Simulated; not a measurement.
**Single-point calculation of Al**

Al (slab, 12 atoms in the cell), computed with DFT, PBE, dispersion d3bj, plane waves, PAW, PAW set soft_1, no spin polarisation.

The structure derives from an entry of the Crystallography Open Database.

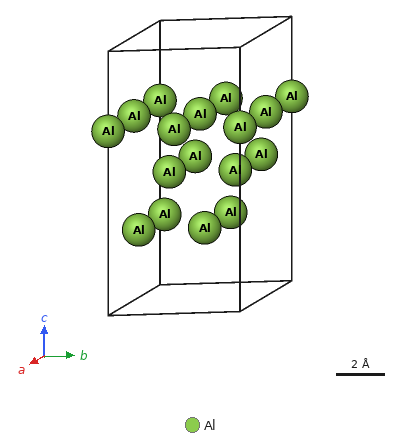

Fig. 1: The structure (spheres-only view of the cell of the calculation, with the vacuum cut short, seen slightly off an axis). An atom can appear more than once, as a periodic image.

Input
```yaml
crystal:
  lattice:
    - [5.6314608525, 0.0, 0.0]
    - [-2.8157304263, 4.8769881587, 0.0]
    - [0.0, 0.0, 21.5684292007]
  atoms:
    - { symbol: Al, position: [0.3333333333, 0.1666666667, 0.1854562501] }
    - { symbol: Al, position: [0.3333333333, 0.6666666667, 0.1854562501] }
    - { symbol: Al, position: [0.8333333333, 0.1666666667, 0.1854562501] }
    - { symbol: Al, position: [0.8333333333, 0.6666666667, 0.1854562501] }
    - { symbol: Al, position: [0.1666666667, 0.3333333333, 0.2913950739] }
    - { symbol: Al, position: [0.1666666667, 0.8333333333, 0.2913950739] }
    - { symbol: Al, position: [0.6666666667, 0.3333333333, 0.2913950739] }
    - { symbol: Al, position: [0.6666666667, 0.8333333333, 0.2913950739] }
    - { symbol: Al, position: [0.0, 0.0, 0.3972671872] }
    - { symbol: Al, position: [0.0, 0.5, 0.3972671872] }
    - { symbol: Al, position: [0.5, 0.0, 0.3972671872] }
    - { symbol: Al, position: [0.5, 0.5, 0.3972671872] }
basis:
  ecutwfc: 420
kpoints:
  mp_grid: { grid: [6, 6, 1] }
hamiltonian:
  xc: pbe
  pseudopotentials: { kind: paw, paw: { folder: soft_1 } }
  dispersion: d3bj
scf:
  occupations: { method: tetrahedron }
output:
  forces: true
  eigenvalues: true
efield:
  axis: 3
  dipole_correction: true
  ramp_width: 0.04
```

Machine: 1 thread of Intel Xeon @ 2.50GHz (Skylake/Cascade Lake), 16 GiB of memory available, shared host.

Launched with:
```bash
dft run input.yaml --threads 1 --pin off --max-ram 3072MiB --backend cpu --events-out ev --progress --plain --runs-dir out
```

What the program printed
```
Warning: output.forces, output.stress, relax.cell or npt_langevin: where a Kohn–Sham band that disperses or a degenerate level is filled in part under the method tetrahedron, the forces or the stress that this run publishes need not agree with its energy (scf.occupations.method in the input reference, under Limitations); prefer a smearing scheme for the forces or the stress
Engine: dft, x86_64-unknown-linux-gnu
Pseudopotentials: kind: paw
Pseudopotential: Al, paw, valence charge 3, recommended cutoff 420 eV (normal), [file]
Functional definition: PBE
  parameter kappa = 0.804
  parameter beta = 0.06672455060314922
  exchange = pbe_x(kappa = kappa, mu = beta*pi^2/3)
  correlation = pbe_c(beta = beta)
Crystal: 12 atoms, lattice volume = 592.368 Å³
Basis set: ecut = 420 eV, 11605 PW (Γ), exchange–correlation on 80×80×300 points (8 copies of the dense FFT grid, shifted against one another)
Bands: 30, of which v1, the nominal top of the filled ones, is band 18 counted from 1 (17 counted from 0)
Symmetry: 24 space group operations
Space group: P3m1 (ITA 156), of the structure as read, at distance tolerance 8.4e-5 Å
k-points: 7 of 36 (time reversal used)
Non-local potential: Al, projectors of the file, l = 0: 2, l = 1: 2, l = 2: 1
PAW form: soft (Blöchl's): semilocal exchange-correlation on the pseudo side does not see the compensation charge
PAW one-centre angular grid: Al, 110 points (default); XC on 64 Gauss nodes
Initial density: superposition of atomic densities (neutral atoms: chi_scale 0, normalization atom)
Initial wavefunctions: pseudopotential atomic-orbital guess
Functional: x = pbe(κ = 0.804, μ = 0.2195149727645171), c = pbe(β = 0.06672455060314922)
SCF iter   1: F=—  HF=-6452.665386 eV  |F-HF|=—  |Δ(HF+E_count)|=         —  Δρ=1.83e-2  dr2=1.46e1  ethr=3.10e-3  p=0.000 e·Å  D=1.07e-9 V/Å  ΔV_dip=-0.00 eV  dr2_dipole=1.74e-5  V_vac-E_F(+/−)=6.69/6.69 eV  ⟨swp⟩=8.6  Hψ=1286  notcnv=0  defer=8
efield: sawtooth ramp at fractional position 0.7714 (placed from the atoms, in the widest stretch of the axis that holds none; the zero of the levels goes with the place), width 0.0400; the density the first Hamiltonian is built on has a dipole p = 0.000 e·Å; the dipole correction subtracts the counter field D = 1.07e-9 V/Å, which shifts the + side's vacuum level by -0.00 eV against the − side's; the planar-averaged density in the ramp window peaks in size at 6.8e-9 e/Å³
preconditioner: auto → none  [metal: no gap  n_scr=52 (ndim 8)  ℏωp=9.2 eV  f_vac=0.524  sad-step TF]
SCF iter   2: F=—  HF=-6451.190394 eV  |F-HF|=—  |Δ(HF+E_count)|=    1.47e0  Δρ=1.08e-2  dr2=5.34e0  ethr=3.10e-3  p=0.000 e·Å  D=6.12e-8 V/Å  ΔV_dip=-0.00 eV  dr2_dipole=2.04e-7  V_vac-E_F(+/−)=6.55/6.55 eV  ⟨swp⟩=2.6  Hψ=353  notcnv=0  defer=27  κ⁻¹=1.0e0(r=1)
SCF iter   3: F=—  HF=-6450.157851 eV  |F-HF|=—  |Δ(HF+E_count)|=    1.03e0  Δρ=3.39e-3  dr2=2.14e-1  ethr=3.10e-3  p=0.008 e·Å  D=2.46e-3 V/Å  ΔV_dip=-0.05 eV  dr2_dipole=8.50e-3  V_vac-E_F(+/−)=4.61/4.67 eV  ⟨swp⟩=3.0  Hψ=396  notcnv=0  defer=27  κ⁻¹=3.5e-2(r=2)
SCF iter   4: F=—  HF=-6450.283180 eV  |F-HF|=—  |Δ(HF+E_count)|=   1.25e-1  Δρ=4.19e-3  dr2=3.79e0  ethr=5.95e-4  p=-0.109 e·Å  D=-3.32e-2 V/Å  ΔV_dip=0.72 eV  dr2_dipole=1.62e0  V_vac-E_F(+/−)=4.63/3.91 eV  ⟨swp⟩=4.1  Hψ=483  notcnv=0  defer=24  κ⁻¹=3.3e-2(r=3)
SCF iter   5: F=—  HF=-6450.117057 eV  |F-HF|=—  |Δ(HF+E_count)|=   1.66e-1  Δρ=1.44e-3  dr2=1.50e-1  ethr=5.95e-4  p=0.021 e·Å  D=6.45e-3 V/Å  ΔV_dip=-0.14 eV  dr2_dipole=5.35e-2  V_vac-E_F(+/−)=4.17/4.31 eV  ⟨swp⟩=3.3  Hψ=302  notcnv=0  defer=24  κ⁻¹=2.5e-3(r=4)
SCF iter   6: F=—  HF=-6450.107677 eV  |F-HF|=—  |Δ(HF+E_count)|=   9.38e-3  Δρ=5.01e-4  dr2=5.06e-3  ethr=4.16e-4  p=-0.002 e·Å  D=-7.09e-4 V/Å  ΔV_dip=0.02 eV  dr2_dipole=1.47e-4  V_vac-E_F(+/−)=3.97/3.96 eV  ⟨swp⟩=1.3  Hψ=205  notcnv=0  defer=24  κ⁻¹=2.7e-4(r=5)
SCF iter   7: F=—  HF=-6450.106494 eV  |F-HF|=—  |Δ(HF+E_count)|=   1.18e-3  Δρ=1.11e-4  dr2=3.98e-4  ethr=1.41e-5  p=-0.000 e·Å  D=-4.71e-5 V/Å  ΔV_dip=0.00 eV  dr2_dipole=4.52e-5  V_vac-E_F(+/−)=3.90/3.90 eV  ⟨swp⟩=2.9  Hψ=320  notcnv=0  defer=24  κ⁻¹=3.7e-5(r=6)
SCF iter   8: F=—  HF=-6450.106321 eV  |F-HF|=—  |Δ(HF+E_count)|=   1.73e-4  Δρ=6.07e-5  dr2=7.03e-5  ethr=1.11e-6  p=-0.001 e·Å  D=-2.09e-4 V/Å  ΔV_dip=0.00 eV  dr2_dipole=9.22e-6  V_vac-E_F(+/−)=3.91/3.91 eV  ⟨swp⟩=2.4  Hψ=323  notcnv=0  defer=24  κ⁻¹=1.6e-6(r=7)
SCF iter   9: F=—  HF=-6450.106307 eV  |F-HF|=—  |Δ(HF+E_count)|=   1.41e-5  Δρ=1.65e-5  dr2=9.64e-6  ethr=1.95e-7  p=0.000 e·Å  D=4.52e-5 V/Å  ΔV_dip=-0.00 eV  dr2_dipole=8.23e-7  V_vac-E_F(+/−)=3.91/3.91 eV  ⟨swp⟩=3.4  Hψ=404  notcnv=0  defer=24  κ⁻¹=6.7e-7(r=8)
SCF iter  10: F=—  HF=-6450.106336 eV  |F-HF|=—  |Δ(HF+E_count)|=   2.97e-5  Δρ=6.01e-6  dr2=9.22e-7  ethr=2.68e-8  p=-0.000 e·Å  D=-3.87e-5 V/Å  ΔV_dip=0.00 eV  dr2_dipole=3.46e-9  V_vac-E_F(+/−)=3.91/3.91 eV  ⟨swp⟩=2.9  Hψ=323  notcnv=0  defer=24  κ⁻¹=9.7e-9(r=8)
SCF iter  11: F=—  HF=-6450.106323 eV  |F-HF|=—  |Δ(HF+E_count)|=   1.29e-5  Δρ=2.19e-6  dr2=3.14e-7  ethr=2.56e-9  p=-0.000 e·Å  D=-1.48e-5 V/Å  ΔV_dip=0.00 eV  dr2_dipole=1.45e-8  V_vac-E_F(+/−)=3.91/3.91 eV  ⟨swp⟩=3.0  Hψ=390  notcnv=0  defer=24  κ⁻¹=4.4e-9(r=8)
SCF iter  12: F=-6450.106327 eV  HF=-6450.106327 eV  |F-HF|=3.05e-8  |Δ(HF+E_count)|=   3.50e-6  Δρ=8.18e-7  dr2=3.26e-8  ethr=2.78e-10  p=-0.000 e·Å  D=-1.98e-5 V/Å  ΔV_dip=0.00 eV  dr2_dipole=1.27e-9  V_vac-E_F(+/−)=3.91/3.91 eV  ⟨swp⟩=12.4  Hψ=1056  notcnv=0
SCF 1 converged in 12 iterations: F = -6450.106327 eV  dr2 = 3.26e-8
  greatest PAW one-centre occupation: 0.464 electrons in one spin orbital (limit 2), on the Al atom at site 3 (counted from 0), in its partial waves of l = 0
```

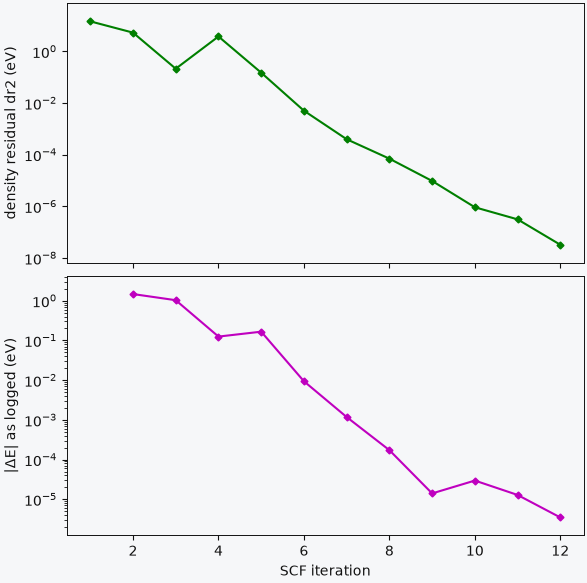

Fig. 2: Convergence of the self-consistent field: density residual dr2 and size of the energy change against the SCF iteration. The residual comes down, with one marked jump up, by a factor of about 20, at step 4.

```
SCF converged after 12 iterations
Stability not checked: this state was not tested for a lower state beside it, because cold or Methfessel-Paxton smearing, or corrected tetrahedra, fill the levels in a way that the test cannot read (fill_not_monotonic; see scf.lower_state_search)
Free energy (F): -6450.106327 eV
Harris-Foulkes:  -6450.106327 eV  (|F-HF|=3.05e-8)
Internal energy: -6450.105980 eV  (E = F + TS)
E sigma→0 (E₀):  -6450.106327 eV
Entropy (-TS):   -0.000347 eV (-0.029 meV/atom)
Fermi energy:    0.054186 eV
Dipole field:    D = -0.000048 V/Å  (p = -0.000156 e·Å, saw-weighted, corrected)
Work function:   Φ+ = 3.9116 eV   Φ− = 3.9106 eV
Levels:          The Fermi level and band energies are counted from a zero that moves with the ramp; work functions are not
--- Per-component energies (eV) ---
  E_band       = -147.307558
  E_kinetic    = 263.883693
  E_local      = -7080.356101  (includes V_loc(G=0)·N_el)
  E_nonlocal   = 122.477589
  E_hartree    = 3466.160265
  E_xc         = -447.334133
  E_vxc        = -343.207793  (∫ρ·V_xc dr)
  E_paw        = -5633.367769  (= ΣΔE_a)
  E_vpaw       = -42.435138  (= ΣTr[D̂ρ^β])
  E_aug_tail   = -0.000032  (compensation charges beyond the density's cutoff)
  E_efield     = 0.000000  (sawtooth field / dipole correction)
  E_vefield    = 0.000000  (∫n·V_field dr)
  E_ewald      = 2861.287748
  E_disp       = -2.857240  (pairwise vdW)
  E_smearing   = -0.000347  (= −TS)
  E_closure    = 0.000000  (closes the sum)
  Σ components = -6450.106327   (vs F -6450.106327, Δ=0.00e0)
--- Forces (eV/Å), atoms counted from 1 ---
  atom   1  Al     0.00000000    -0.00000000    -0.05844168
  atom   2  Al    -0.00000000    -0.00000000    -0.05844168
  atom   3  Al    -0.00000000    -0.00000000    -0.05844168
  atom   4  Al     0.00000000    -0.00000000    -0.05844168
  atom   5  Al    -0.00000000     0.00000000    -0.00506688
  atom   6  Al    -0.00000000     0.00000000    -0.00506688
  atom   7  Al    -0.00000000     0.00000000    -0.00506688
  atom   8  Al     0.00000000     0.00000000    -0.00506688
  atom   9  Al    -0.00000000     0.00000000     0.06351385
  atom  10  Al    -0.00000000     0.00000000     0.06351385
  atom  11  Al    -0.00000000     0.00000000     0.06351385
  atom  12  Al    -0.00000000     0.00000000     0.06351385
  max |Σ_I F_I| component: 2.11e-5 eV/Å
--- Band table (eV; the first three rows and the last of 7) ---
  k-point 0: bands = ["-10.7287", "-8.9697", "-6.2285", "-4.7198", "-4.7198", "-4.7198", "-4.6416", "-4.6416", "-4.6416", "-3.2625", "-3.2625", "-3.2625", "-3.1067", "-2.6627", "-2.6627", "-2.6627", "-0.2693", "-0.2693", "-0.2693", "-0.0444", "-0.0444", "-0.0444", "0.4995", "2.7063", "2.7063", "2.7063", "2.7497", "2.7497", "2.7497", "2.9871"]
  k-point 1: bands = ["-10.5567", "-8.7991", "-6.4948", "-6.0584", "-5.5007", "-5.5007", "-4.7821", "-3.8219", "-3.8219", "-3.5506", "-3.5506", "-2.9447", "-2.7189", "-1.9080", "-1.8515", "-1.8515", "-0.8824", "-0.8824", "-0.7077", "0.6606", "0.9179", "0.9179", "0.9535", "1.9143", "1.9405", "1.9405", "3.1535", "3.7802", "3.7802", "4.2038"]
  k-point 2: bands = ["-10.0420", "-8.2886", "-8.0030", "-6.2684", "-5.9960", "-5.9960", "-5.5501", "-4.2908", "-4.2908", "-3.5633", "-2.4595", "-2.2425", "-2.2425", "-1.4387", "-1.4387", "-0.6092", "-0.2492", "-0.2492", "0.0199", "1.1345", "1.2996", "1.2996", "1.6067", "1.7862", "1.7862", "2.5768", "2.5768", "3.2351", "3.6334", "3.7007"]
  k-point 6: bands = ["-8.6792", "-8.6792", "-8.6792", "-6.9377", "-6.9377", "-6.9377", "-4.2130", "-4.2130", "-4.2130", "-2.7807", "-2.7802", "-2.6485", "-1.6087", "-1.1738", "-1.1738", "-1.1738", "-0.7624", "-0.7616", "1.8643", "1.8648", "2.1560", "2.1560", "2.1560", "2.2181", "2.9785", "2.9785", "2.9785", "3.5634", "3.5634", "3.5634"]
```

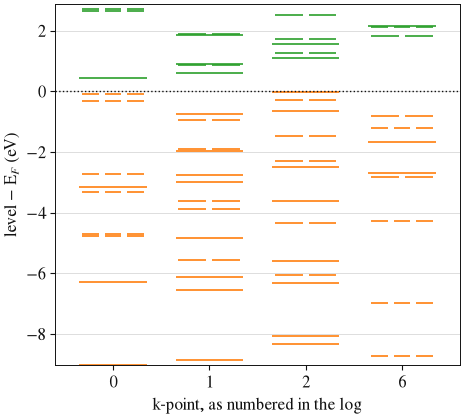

Fig. 3: Kohn–Sham levels near the Fermi level (dotted) at the few k-points that the log prints; levels within 0.02 eV of each other stand side by side. The system is metallic on the full mesh.

Key numbers

| quantity | value |
| --- | --- |
| outcome | converged |
| electrons treated | 36 |
| free energy | −6450.1063 eV |
| Fermi energy | 0.054 eV |
| gap on the k-point mesh | none (metallic) |
| largest force (length of the vector) | 0.064 eV/Å |
| wall time | 11 s |
| peak memory | 0.6 GiB |

Settings chosen away from the usual ones: scf.occupations.width removed; scf.occupations.method set to tetrahedron (from gaussian). Warnings of the run: forces and stress from tetrahedron occupations may miss the slope of the energy.
